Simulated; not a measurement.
# Na_i (void) in AlN (P6_3mc), charge 0, part 2 of 2

Aim: the structure, spin and electronic states of Na_i (void) in AlN (P6_3mc) with charge 0. The model is a cell of 72 host atoms with 1 Na put in.

Plane-wave PAW DFT, r2SCAN; relaxation and single points of a defect supercell.

So far: The starting structure; Relaxation, r2SCAN.

## (3) Levels and charges at this geometry

Level of this step: plane-wave PAW DFT, r2SCAN; single point of a neutral defect supercell on the structure relaxed with r2SCAN; PAW set soft_1.

Defect states can disperse in a cell of this size, so the energy is taken again at a 2×2×2 shifted mesh, on the relaxed structure. This run also reports how far each state near the gap is spread, and the spin density at the nuclei.

The sampling is now a 2×2×2 shifted mesh.

q0_M1.point/input.yaml

```yaml
crystal:
  checkpoint: "../q0_M1.relax.run"
  host: checkpoint
basis:
  ecutwfc: 500
  xc_grid: 2
hamiltonian:
  xc: r2scan
  pseudopotentials: { kind: paw, paw: { folder: soft_1 } }
kpoints:
  mp_grid: { grid: [2, 2, 2], shift: [0.5, 0.5, 0.5] }
magnetization:
  spin_polarized: true
  initial_magnetization: 1
  spin_locking: { lock_magnetization: hard }
scf:
  occupations: { method: fermi_dirac, width: 0.01 }
  max_iter: 100
output:
  forces: true
  eigenvalues: true
  charged_corrections:
    epsilon: [4.49, 4.49, 4.72]
    static_epsilon: [8.15, 8.15, 9.65]
    defect_position: [0.666667, 0.666667, 0.345]
  eigenstates: { localisation: true }
  populations: true
  efg: {}
  band_densities: [{ bands: [v1, v1] }, { bands: [c1, c1] }]
  write_density: true
  write_potential: true
  volumetric_format: npy
checkpoint:
  read: "../q0_M1.relax.run"
  write: "../q0_M1.point.run"
  compress: false
  write_wavefunctions: false
  write_every: 100000
```

Started as:

```sh
> dft run input.yaml --threads 4 --pin off --max-ram 7536MiB --backend cpu --events-out ev --progress --plain --runs-dir out
```

Numbers of over 12 decimals in the logs are rounded to 6 here.

The log of the run:

```text
[...]
crystal.checkpoint: the structure is that of <dir>, a `relax` run, at its step 8: its result, under r2scan at a charge of 0 e; 73 atoms read, 0 with a starting moment; crystal.structure_sha256 for this input is
[...]
Crystal: 73 atoms, lattice volume = 748.907 Å³
Basis set: ecut = 500 eV, 18913 PW (Γ), exchange–correlation on 144×144×150 points (8 copies of the dense FFT grid, shifted against one another)
Bands: 222, of which v1, the nominal top of the filled ones, is band 149 counted from 1 (148 counted from 0)
Symmetry: 1 space group operations
[...]
k-points: 4 of 8 (time reversal used)
[...]
Stability of the state it starts from, as read at its close in the collinear treatment: not read, because the mixer in use, unlike msr1, does not test its closes by its own steps (another_mixer); its run was given moments
Starting moments: Σ|m| = 1 μB on 73 of 73 sites; this step starts from the density that it was given
[...]
SCF iter  10: F=-34906.475252 eV  HF=-34906.475252 eV  |F-HF|=2.55e-10  |Δ(HF+E_count)|=   2.58e-9  Δρ=3.52e-7 (↑3.52e-7 ↓3.38e-7)  dr2=2.18e-9  dr2_τ=2.91e-11  dr2_m=1.11e-10  M=1.000 μB ∫|m|=1.093 μB  ethr=5.96e-12  ⟨swp⟩=6.5  Hψ=7395  notcnv=0
SCF 1 converged in 10 iterations: F = -34906.475252 eV  dr2 = 2.18e-9
[...]
this state was not tested for a lower state beside it, because the mixer in use, unlike msr1, does not test its closes by its own steps (another_mixer; see scf.mixing.algorithm and scf.lower_state_search)
SCF converged after 10 iterations
Magnetization: 1.0000 μB (149.0000 up, 148.0000 down)
Absolute magnetization: 1.0966 μB (∫|ρ↑−ρ↓|, with the PAW one-centre terms)
[...]
Per-site moments (μB) at R_I (Å): [(-8.176864236194134e-6, 0.773498), (0.000148519, 0.780694), (0.00288996, 0.775248), [... 70 left out ...]
Free energy (F): -34906.475252 eV
[...]
Internal energy: -34906.475252 eV  (E = F + TS)
E sigma→0 (E₀):  -34906.475252 eV
Fermi energy:    12.075131 (↑ 12.132987, ↓ 9.741339) eV
[...]
--- Forces (eV/Å), atoms counted from 1 ---
  atom   1  Al     0.03602911    -0.01364485    -0.02971786
  atom   2  Al    -0.03340135     0.02272637    -0.02752728
  [... 30 atoms left out ...]
  atom  33  Al     0.03623207    -0.00508439    -0.03382889
  [... 1 atom left out ...]
  atom  35  N      0.00610773     0.04207911     0.04599013
  atom  36  N     -0.03301548     0.01516584     0.02323244
  [... 4 atoms left out ...]
  atom  41  Al     0.02665309    -0.03199221    -0.02410992
  [... 1 atom left out ...]
  atom  43  N      0.03668790    -0.04083768     0.02897605
  [... 16 atoms left out ...]
  atom  60  N     -0.04407917     0.03498568     0.02955923
  [... 4 atoms left out ...]
  atom  65  Al     0.01039794    -0.03204549    -0.03956989
  [... 1 atom left out ...]
  atom  67  N     -0.02672956    -0.00880370     0.04632076
  atom  68  N     -0.03001183     0.02297186     0.02772269
  [... 4 atoms left out ...]
  atom  73  Na     0.00957169    -0.00494728    -0.01023761
  max |Σ_I F_I| component: 2.69e-2 eV/Å
--- PAW observables at the nuclei: V_zz in 10²¹ V/m², potentials from the cell's mean, atoms counted from 1 ---
  [... 64 lines on atoms farther from the defect left out ...]
  atom  33  Al V_zz =    -2.879706   η = 0.0331   by run symmetry: allowed
            electrostatic potential = -1230.732923 V   contact ρ = 10108.857766 e/Å³   contact ρ_s (e/Å³): all electrons +0.116420, valence +0.115469
  [... 2 lines on atoms farther from the defect left out ...]
  atom  35  N  V_zz =    -1.494383   η = 0.5924   by run symmetry: allowed
[...]
atom  36  N  V_zz =    +1.442785   η = 0.5130   by run symmetry: allowed
[...]
atom  41  Al V_zz =    -2.927740   η = 0.0195   by run symmetry: allowed
[...]
atom  43  N  V_zz =    -1.490901   η = 0.6058   by run symmetry: allowed
[...]
atom  60  N  V_zz =    +1.460257   η = 0.4888   by run symmetry: allowed
[...]
atom  65  Al V_zz =    -2.880076   η = 0.0312   by run symmetry: allowed
[...]
atom  67  N  V_zz =    -1.494629   η = 0.5972   by run symmetry: allowed
[...]
atom  68  N  V_zz =    +1.444287   η = 0.5136   by run symmetry: allowed
[...]
atom  73  Na V_zz =    +0.101302   η = 0.2556   by run symmetry: allowed
[...]
--- Band table (eV; the first three rows and the last of 8) ---
[...]
[... further k-points left out ...]
--- Löwdin populations: 73 sites ---
  site symbol       q [e]    m [muB]
     0     Al      1.8527     0.0017
     1     Al      1.8677     0.0016
  [... 30 atoms left out ...]
    32     Al      1.9267     0.0096
  [... 1 atom left out ...]
    34      N      6.0869     0.0570
    35      N      6.0809    -0.0001
  [... 4 atoms left out ...]
    40     Al      1.9265     0.0096
  [... 1 atom left out ...]
    42      N      6.0869     0.0577
  [... 16 atoms left out ...]
    59      N      6.0804    -0.0000
  [... 4 atoms left out ...]
    64     Al      1.9268     0.0097
  [... 1 atom left out ...]
    66      N      6.0868     0.0569
    67      N      6.0809    -0.0001
  [... 4 atoms left out ...]
    72     Na      8.0981     0.0042
  spilling = 0.008577 (of n_electrons = 297.000000)
--- Band densities, each state counted as filled ---
  window                                       electrons  max residual (eV)  cut levels
  bands: [v1, v1]                    1.000000 + 1.000000             1.4e-4           0
  bands: [c1, c1]                    1.000000 + 1.000000             3.6e-4           0
```

The job ended after 3.4 min (4 threads of Arm Neoverse V2, shared host; peak memory 4.6 GiB).

Under r2SCAN at a 2×2×2 shifted mesh the largest force component on this structure is 0.06 eV/Å.

States next to the filling edge at the first k-point, on the run's own zero (eigenstates.tsv). The participation number counts the atoms that a state is spread over, of 73; bands count from 0.

```
spin  band  energy (eV)  occupation  participation  largest share on  share
down   142        6.541        1.00           35.4               N67   0.07
down   143        6.596        1.00           32.6               N43   0.08
down   144        6.714        1.00           40.6                N3   0.04
down   145        6.749        1.00           35.4               N36   0.05
down   146        6.806        1.00           23.4               N59   0.10
down   147        6.877        1.00           43.2               N59   0.05
down   148       12.950        0.00           55.4              Al34   0.04
down   149       12.974        0.00           65.9              Al65   0.03
down   150       13.117        0.00           67.3               N24   0.02
down   151       13.248        0.00           65.6              Al25   0.03
down   152       13.304        0.00           64.4              Al57   0.03
  up   143        6.580        1.00           33.4               N43   0.07
  up   144        6.704        1.00           40.3                N7   0.04
  up   145        6.734        1.00           35.9               N36   0.05
  up   146        6.785        1.00           24.7               N59   0.10
  up   147        6.864        1.00           42.8               N59   0.05
  up   148       11.593        1.00           13.3              Al34   0.13
  up   149       12.946        0.00           67.0              Al25   0.02
  up   150       13.076        0.00           65.8              Al38   0.02
  up   151       13.192        0.00           69.0               N20   0.02
  up   152       13.263        0.00           65.4              Al25   0.03
  up   153       13.300        0.00           65.4              Al17   0.03
```

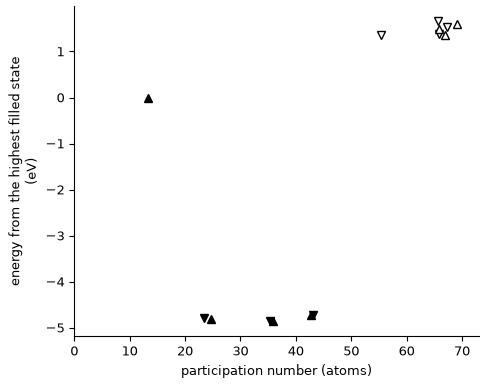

States next to the filling edge at the first k-point: energy against spread. Filled marks are occupied, open marks empty; triangles up and down are the spins.

Under r2SCAN at the first k-point of a 2×2×2 shifted mesh, the highest filled state is spin up, spread over 13 of 73 atoms, and the lowest empty one, 1.35 eV above it, is spin up, spread over 67 of 73 atoms.

Valence electrons by atom (Löwdin), nearest atoms first, with the excess over far atoms of the same element, which can also hold differences between inequivalent host sites (the log counts sites from 0):

```
atom  distance from the centre (Å)  electrons  excess
Na73                          0.09      8.098       -
 N67                          2.07      6.087   0.018
 N43                          2.08      6.087   0.018
 N35                          2.08      6.087   0.018
Al65                          2.24      1.927   0.066
Al41                          2.24      1.926   0.066
Al33                          2.25      1.927   0.066
 N68                          2.36      6.081   0.012
```

The largest moments in the atoms' spheres: N43 0.04, N35 0.04, N67 0.04, N72 0.03, N64 0.03, N40 0.03 μB.

Isotropic hyperfine couplings from the contact spin densities (Fermi contact term with core polarisation, no dipolar part), the largest:

| atom | isotope | distance from the centre (Å) | contact spin density (e/Å³) | A (MHz) |
| --- | --- | --- | --- | --- |
| Al58 | 27Al | 2.39 | 0.297 | 51.4 |
| Al34 | 27Al | 2.39 | 0.294 | 50.8 |
| Al66 | 27Al | 2.38 | 0.293 | 50.6 |
| N43 | 14N | 2.08 | 0.890 | 42.6 |
| N67 | 14N | 2.07 | 0.886 | 42.4 |
| N35 | 14N | 2.08 | 0.882 | 42.2 |
| Al13 | 27Al | 5.43 | 0.193 | 33.3 |
| Al53 | 27Al | 5.43 | 0.193 | 33.3 |
| Al61 | 27Al | 5.43 | 0.190 | 32.9 |
| N72 | 14N | 3.96 | 0.466 | 22.3 |

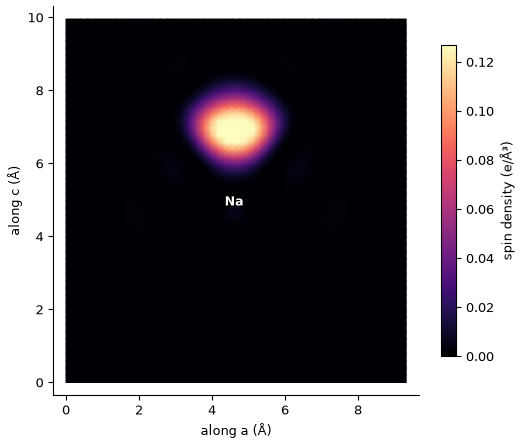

Spin density in the ac plane at fractional y = 0.667, through the centre, with atoms of Na within 0.45 Å of it.

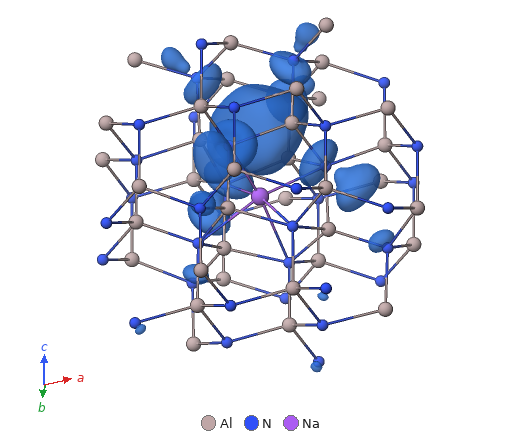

Surface of spin density = 0.0097 e/Å³, which holds about 70 % of the integral of its size. Atoms within 5.5 Å of the centre are drawn.

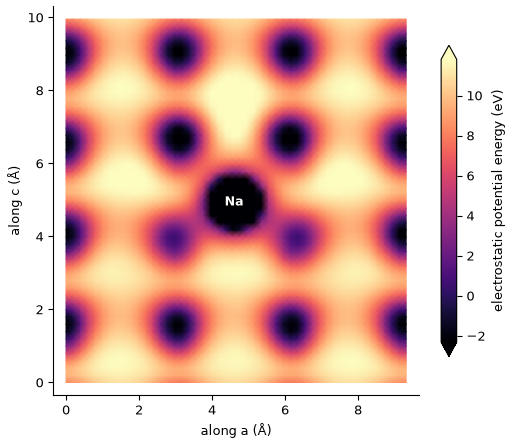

Electrostatic potential energy in the ac plane at fractional y = 0.667, through the centre, with atoms of Na within 0.45 Å of it. With pseudopotentials it is smooth inside the atoms' cores, unlike the true potential.

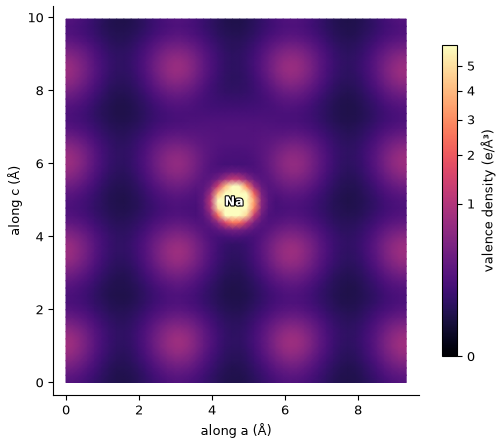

Valence density in the ac plane at fractional y = 0.667, through the centre, with atoms of Na within 0.45 Å of it. It is the smooth field of the valence electrons, not physical close to the nuclei. The colour scale is stretched toward low values.

From the caveats of place-levels on the r2SCAN run of this state at a 2×2×2 shifted mesh, each cut to its opening words:

- charge 0 (1 μB): its displacements don't fall off away from the defect: farther atoms stand 0.026 Å off the host's places
- charge 0 (1 μB): flagged: stability check not made

## (4) Outcome

* charge: 0
* total moment: 1.00 μB, locked in the input
* energy gained in the first finished relaxation of this state as set up: 4.70 eV, from the start as set up
* largest displacement from the places given at the start: 0.21 Å
* neighbours of Na73: N 2.12, N 2.12, N 2.12, Al 2.20, Al 2.20, Al 2.20 Å
* highest filled state at the first k-point: spin up, spread over 13 of 73 atoms
* lowest empty state at the first k-point: 1.35 eV above it, spin up, spread over 67 of 73 atoms
* largest contact hyperfine coupling: 51 MHz (27Al, Al58)

What this shows: At charge 0 the cell relaxes by 4.70 eV from its start (a figure that depends in part on that start) in its first finished relaxation; after the last one (r2SCAN) atoms stand up to 0.21 Å from the places given at the start; at the first k-point the highest filled state is spread over 13 of 73 atoms and the lowest empty one lies 1.35 eV above it. place-levels (r2SCAN) holds charge 0 at 1 μB, and puts (+1/0) at 5.03 eV above the valence top, with a gap of 4.88 eV. The energy fell by 4.699 eV from the randomly displaced start; against the sites as typed, Al65 ends farthest off, by 0.21 Å, once the mean shift is taken out. Limits: r2SCAN makes the gap too small and tends to spread out bound carriers.

[Logs are printed without paths, hosts, clocks, repeated set-up lines and the standing remarks that a program may print on its own settings, such as how far it seeks lower states.]

[Hosts, paths, dates, database ids (printed as entryN), source tags and the programs' standing remarks are cut or masked in the printed files.]

[A defect's name tells the site on which it was built; relaxed atoms can leave that site.]

[For some hosts the program warned that the k-mesh of the response run may be too coarse for force constants and the static dielectric constant; such warnings are not shown here.]
